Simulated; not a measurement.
# MnSb: convergence and level of theory in optics

How far do the settings move the optical read-outs of MnSb? The cell comes from an older database entry, whose edges can differ from later determinations, mostly by under a per cent.

Method: DFT, PBE, plane-wave PAW, default files, scalar-relativistic, independent-particle optical response without local fields.

The database entry behind the starting cell differs from later determinations by our own check (a about 0.5 % long), so it need not match the best structure at ambient conditions.

## (1) Set-up

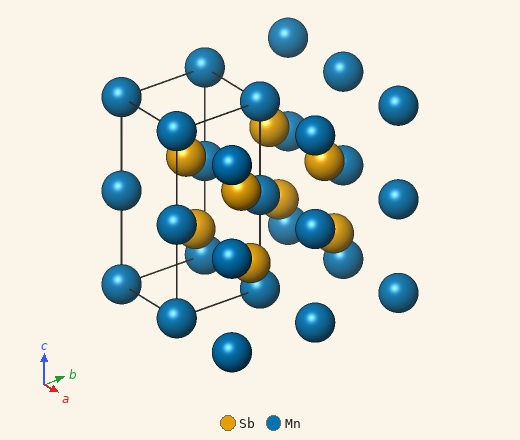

The starting structure, seen slightly off an axis (antimony orange, manganese blue). 2×2×1 cells are drawn. Some periodic images of atoms are drawn too.

## (2) Spectrum

The spectrum is a sum over vertical transitions between filled and empty bands at the fixed density, so many empty bands are needed.

Input file input.yaml:

```yaml
crystal:
  lattice:
    - [4.15, 0.0, 0.0]
    - [-2.075, 3.5940054257, 0.0]
    - [0.0, 0.0, 5.78]
  atoms:
    - { symbol: Sb, position: [0.6666666667, 0.3333333333, 0.75] }
    - { symbol: Sb, position: [0.3333333333, 0.6666666667, 0.25] }
    - { symbol: Mn, position: [0.0, 0.0, 0.5], spin: 4.0 }
    - { symbol: Mn, position: [0.0, 0.0, 0.0], spin: 4.0 }
magnetization:
  spin_polarized: true
kpoints:
  mp_grid: { grid: [8, 8, 5] }
scf:
  occupations: { method: fermi_dirac, width: 0.05 }
hamiltonian:
  xc: pbe
  pseudopotentials: { kind: paw }
output:
  optics:
    e_range: [0, 20]
    de: 0.05
    sigma: 0.1
    drude_damping: 0.05
    nscf_kmesh: { grid: [9, 9, 6] }
    bands: { spectra_wanted_up_to: 20 }
```

Launch:

```console
$ dft run input.yaml --threads 4 --pin off --max-ram 8192MiB --backend cpu --events-out ev --progress --plain --runs-dir out
```

Numbers of over 12 decimals in the logs are rounded to 6 here.

The log of the run:

```text
[...]
Crystal: 4 atoms, lattice volume = 86.209 Å³
Basis set: ecut = 420 eV, 1657 PW (Γ)
Bands: 41, of which v1, the nominal top of the filled ones, is band 30 counted from 1 (29 counted from 0)
[...]
Space group: P63/mmc (ITA 194), of the structure as read, at distance tolerance 4.4e-5 Å
[...]
k-points: 30 of 320
[...]
SCF 1 converged in 16 iterations: F = -20766.642806 eV  dr2 = 6.73e-13
[...]
SCF converged after 16 iterations
Magnetization: 6.7658 μB (33.3829 up, 26.6171 down)
[...]
Free energy (F): -20766.642806 eV
[...]
Fermi energy:    12.054441 eV
[...]
(head of the table of spectra)
# intraband_term = drude
# n_periodic_directions = 3
# eps1_interband_at_0(xx yy zz xy xz yz) = 116.501305 116.501305 94.694629 0.000000 0.000000 0.000000
# eps1_interband_at_0_completed(xx yy zz) = 116.580686 116.580686 94.774364
# k_sum = mesh_cells
# eps2_relative_error = 0.0020
# drude_weight_relative_error = 0.0066
# eps1_interband_at_0_relative_error = 0.0249
# f_sum_interband_n_eff(xx yy zz) = 35.160500 35.160500 34.704381
# f_sum_interband_n_eff_momentum_only(xx yy zz) = 17.530848 17.530848 17.541900
# fermi_ev = 12.067666
# fermi_mp_grid = 9 9 6
# fermi_mp_shift = 0 0 0
# occupation_method = fermi_dirac
# smearing_width_ev = 5e-2
# drude_damping_ev = 5e-2
# drude_plasma_energy_squared_ev2(xx yy zz xy xz yz) = 22.373073 22.373073 27.495420 0.000000 0.000000 0.000000
# drude_plasma_energy_ev(xx yy zz) = 4.730018 4.730018 5.243608
# f_sum_intraband_n_eff(xx yy zz) = 1.398832 1.398832 1.719097
# f_sum_n_eff(xx yy zz) = 36.559333 36.559333 36.423478 of n_electrons = 60.000000
```

Wall time 3 min (4 threads of Arm Neoverse V1, shared host); peak memory 2.5 GiB; 12 min of CPU time.

Read-outs, printed or worked out from the files:

* magnetization: 6.766 μB
* absolute magnetization: 7.617 μB
* site moments: -0.1216, -0.1216, 3.454, 3.454 μB
* main peak of the optical conductivity above 1 eV, first axis: 4.240 eV
* centre of weight of the strongest loss peak in the window: 16.33 eV
* Drude plasma energy, first axis: 4.730 eV
* bands summed: 85
* spectra valid up to: 30.95 eV
* program's estimate of the k-sum error in Im epsilon: 0.2 %
* electrons in the f-sum: 36.56

The Im ε has structure finer than the step of the table below, so its rows give means over 2 eV, whole bins alone (the curve runs from 0.3 to 20 eV). Peaks (eV: height): E ∥ z 1.6: 21.4, 4.5: 14.2.

Table of Im ε by photon energy; means over each step:

| photon energy (eV) | E ∥ x or y | E ∥ z |
| --- | --- | --- |
| 2 | 18.3 | 15.4 |
| 4 | 11.1 | 12.1 |
| 6 | 5.05 | 5.05 |
| 8 | 3.79 | 3.11 |
| 10 | 1.71 | 1.86 |
| 12 | 0.947 | 1.10 |
| 14 | 0.596 | 0.711 |
| 16 | 0.456 | 0.470 |
| 18 | 0.335 | 0.348 |

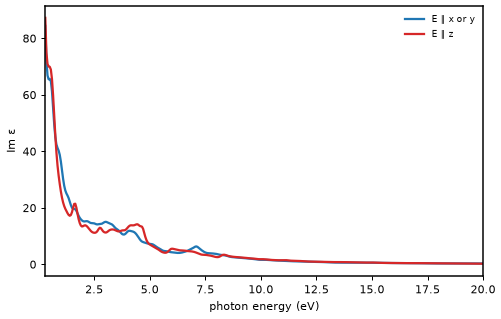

Im ε against photon energy.

## (3) Functional LDA

The cell stays as it is, so only the potential changes with the functional.

This step: DFT, LDA, plane-wave PAW, default files, scalar-relativistic, independent-particle optical response without local fields.

Edit input.yaml of step 2 so:

```diff
@@ -17,3 +17,3 @@
 hamiltonian:
-  xc: pbe
+  xc: lda
   pseudopotentials: { kind: paw }
```

The log of the run:

```text
[...]
Crystal: 4 atoms, lattice volume = 86.209 Å³
Basis set: ecut = 420 eV, 1657 PW (Γ)
Bands: 41, of which v1, the nominal top of the filled ones, is band 30 counted from 1 (29 counted from 0)
[...]
k-points: 30 of 320
[...]
SCF 1 converged in 16 iterations: F = -20353.223541 eV  dr2 = 7.64e-13
[...]
SCF converged after 16 iterations
Magnetization: 6.5469 μB (33.2734 up, 26.7266 down)
[...]
Free energy (F): -20353.223541 eV
[...]
Fermi energy:    11.650768 eV
[...]
(head of the table of spectra)
# intraband_term = drude
# n_periodic_directions = 3
[...]
# eps1_interband_at_0_completed(xx yy zz) = 129.270558 129.270558 83.199460
# k_sum = mesh_cells
# eps2_relative_error = 0.0019
# drude_weight_relative_error = 0.0102
# eps1_interband_at_0_relative_error = 0.0137
# f_sum_interband_n_eff(xx yy zz) = 35.371775 35.371775 34.927201
# f_sum_interband_n_eff_momentum_only(xx yy zz) = 17.667208 17.667208 17.678204
# fermi_ev = 11.662104
# fermi_mp_grid = 9 9 6
# fermi_mp_shift = 0 0 0
# occupation_method = fermi_dirac
# smearing_width_ev = 5e-2
# drude_damping_ev = 5e-2
[...]
# drude_plasma_energy_ev(xx yy zz) = 4.651934 4.651934 5.147915
# f_sum_intraband_n_eff(xx yy zz) = 1.353029 1.353029 1.656925
# f_sum_n_eff(xx yy zz) = 36.724804 36.724804 36.584126 of n_electrons = 60.000000
```

Run time: 3 min. Hardware: 4 threads; peak memory 2.5 GiB.

This step gave:

| Item | Value |
| --- | --- |
| magnetization | 6.547 μB |
| absolute magnetization | 7.238 μB |
| site moments | -0.1038, -0.1038, 3.309, 3.309 μB |
| main peak of the optical conductivity above 1 eV, first axis | 3.875 eV |
| centre of weight of the strongest loss peak in the window | 16.32 eV |
| Drude plasma energy, first axis | 4.652 eV |
| spectra valid up to | 30.94 eV |
| program's estimate of the k-sum error in Im epsilon | 0.19 % |
| electrons in the f-sum | 36.72 |

The runs together, line E ∥ x or y. Table of Im ε, E ∥ x or y by photon energy; read off at these points:

| photon energy (eV) | base run | functional LDA |
| --- | --- | --- |
| 2 | 15.3 | 16.2 |
| 4 | 11.6 | 12.1 |
| 6 | 4.25 | 4.04 |
| 8 | 3.67 | 3.55 |
| 10 | 1.58 | 1.68 |
| 12 | 0.911 | 0.914 |
| 14 | 0.580 | 0.594 |
| 16 | 0.444 | 0.456 |
| 18 | 0.309 | 0.317 |
| 20 | 0.273 | 0.268 |

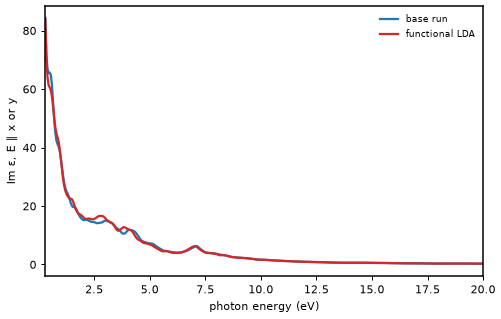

Im ε, E ∥ x or y against photon energy.

The conductivity's main peak above 1 eV goes from 4.24 to 3.88 eV, the Drude plasma energy along the first axis goes from 4.73 to 4.65 eV and the centre of weight of the strongest loss peak stays at 16.3 eV, at about the same cost.

## (4) What came out

| Quantity | Value |
| --- | --- |
| main peak of the optical conductivity above 1 eV, first axis | 4.24 eV |
| Drude plasma energy, first axis | 4.73 eV |
| centre of weight of the strongest loss peak in the window, first axis | 16.3 eV |

What this shows: The Drude plasma energy along the first axis moves in “functional LDA” (-2 %). Along x the bare Drude plasma energy is 4.7 eV; Re ε first rises through zero at 2.37 eV, far lower, because interband transitions screen the carriers. Im ε is 15 there, so the loss peak at that energy is weak. In the base run ε includes the program's bounded estimate of what the bands above those summed add. The carriers' damping of 0.05 eV is typed, not computed; at 0.8 eV the carriers give 5 % of Im ε along the first axis; the rest comes from the sum over bands, which at low energy also holds close bands and the noise of the mesh. Spin-orbit coupling is left out although heavy atoms are present. The magnetic state comes from one start and need not be the lowest. The Fermi-Dirac width of 0.05 eV acts as an electron temperature of 580 K in the carriers' term.

[Logs are printed without paths, hosts, clocks, repeated set-up lines and the standing remarks that a program may print on its own settings, such as how far it seeks lower states.]

[Hosts, paths, dates, database ids (printed as entryN), source tags and the programs' standing remarks are cut or masked in the printed files.]
